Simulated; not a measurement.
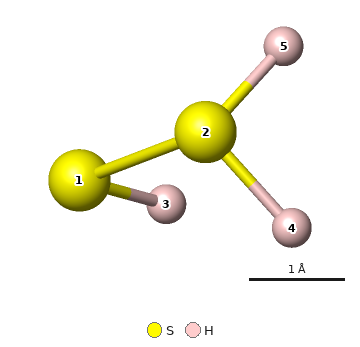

The input geometry (ball-and-stick view, seen at a tilt; atoms are numbered from 1 in the order of the input). Bond lengths as drawn: H–S 1.35 to 1.36 Å and S–S 2.04 Å.

## H3S2 (charge +1): single-point calculation

The run: single-point calculation of H3S2, charge +1. Method and program: RHF-CCSD(T), frozen core/def2-TZVPP.

The geometry comes from this level: PBE0-D4/def2-TZVP.

Input:
```yaml
crystal:
  periodic: [false, false, false]
  atoms:
    - {symbol: S, position_ang: [1.088567, -0.912228, 0.342385]}
    - {symbol: S, position_ang: [0.242964, 0.713606, -0.564290]}
    - {symbol: H, position_ang: [-0.031576, -1.353030, 0.953699]}
    - {symbol: H, position_ang: [-0.866699, 0.216898, -1.166034]}
    - {symbol: H, position_ang: [-0.433256, 1.334755, 0.434242]}
basis:
  gaussian: {orbitals: def2-TZVPP}
total_charge: 1
correlation: {method: ccsd_t}
```

Command:
```bash
dft run in.yaml --threads 2 --pin off --events-out ev --progress --plain --max-ram 4352MiB
```

What the program printed:
```
Functional definition: HF
  name "HF"
  cite "Fock, Z. Phys. 61, 126 (1930) doi:10.1007/BF01340294"
  parent pbe
  exchange = exact_x
  correlation = 0
703 factors; integrals over basis functions are off by at most 9.1e-4 eV
mean field evaluation 1: about -21673.4199 eV, gradient 1.8e1 eV
mean field evaluation 2: about -21673.6060 eV, gradient 1.8e1 eV
mean field evaluation 4: about -21674.8362 eV, gradient 2.3e0 eV
mean field evaluation 8: about -21674.8657 eV, gradient 1.4e-1 eV
mean field evaluation 16: about -21674.4931 eV, gradient 7.2e0 eV
mean field -21674.86584302 eV, -796.5366279793 hartree, gradient 3.1e-6 eV, S^2 0.000000; 0 other end points of the search recorded, 0 dependent functions left out
10 core orbitals not correlated: weight in the atoms' cores, before any rotation towards them, 1.000 or more for the frozen orbitals, at most 0.000 for the correlated occupied ones
reference -21674.86584302 eV, -796.5366279793 hartree; 7, 7 occupied and 109, 109 virtual orbitals, 703 factors
second order -9.62840824 eV of doubles, -0.00000000 eV of singles
cycle   1  -10.38378975 eV  change   -7.6e-1 eV  update   7.2e-2
cycle   2  -10.70405845 eV  change   -3.2e-1 eV  update   2.3e-2
cycle   3  -10.73980411 eV  change   -3.6e-2 eV  update   8.5e-3
cycle   4  -10.73688227 eV  change    2.9e-3 eV  update   2.5e-3
cycle   5  -10.73626436 eV  change    6.2e-4 eV  update   1.0e-3
cycle   6  -10.73609952 eV  change    1.6e-4 eV  update   4.0e-4
cycle   7  -10.73611279 eV  change   -1.3e-5 eV  update   1.3e-4
cycle   8  -10.73614161 eV  change   -2.9e-5 eV  update   4.1e-5
cycle   9  -10.73613699 eV  change    4.6e-6 eV  update   1.2e-5
```

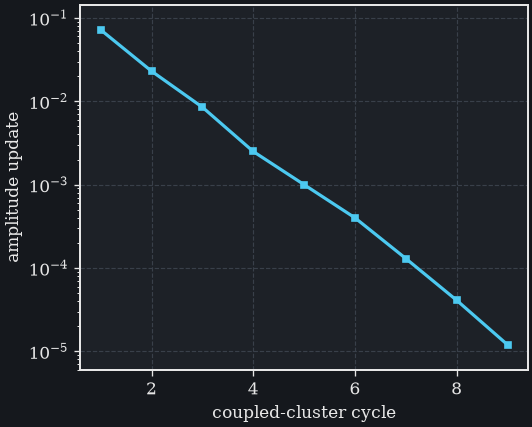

Convergence of the coupled-cluster equations: amplitude update against the coupled-cluster cycle. The residual falls at every step.

```
perturbative correction -0.46853097 eV, -0.0172181957 hartree
Total energy: -21686.07051098 eV, -796.9483919320 hartree
```

Key numbers:

- outcome: converged
- total energy: −21686.0705 eV
- mean-field energy: −21674.8658 eV
- CCSD correlation: −10.7361 eV
- (T) correction: −0.4685 eV
- T1 diagnostic: 0.012
- SCF solution under orbital rotations: stable
- hardware: 2 threads of Arm Neoverse V1, 95 GiB of memory available, shared host
- wall time: 2.9 s (CPU time 5.4 s)
- peak memory: 0.41 GiB
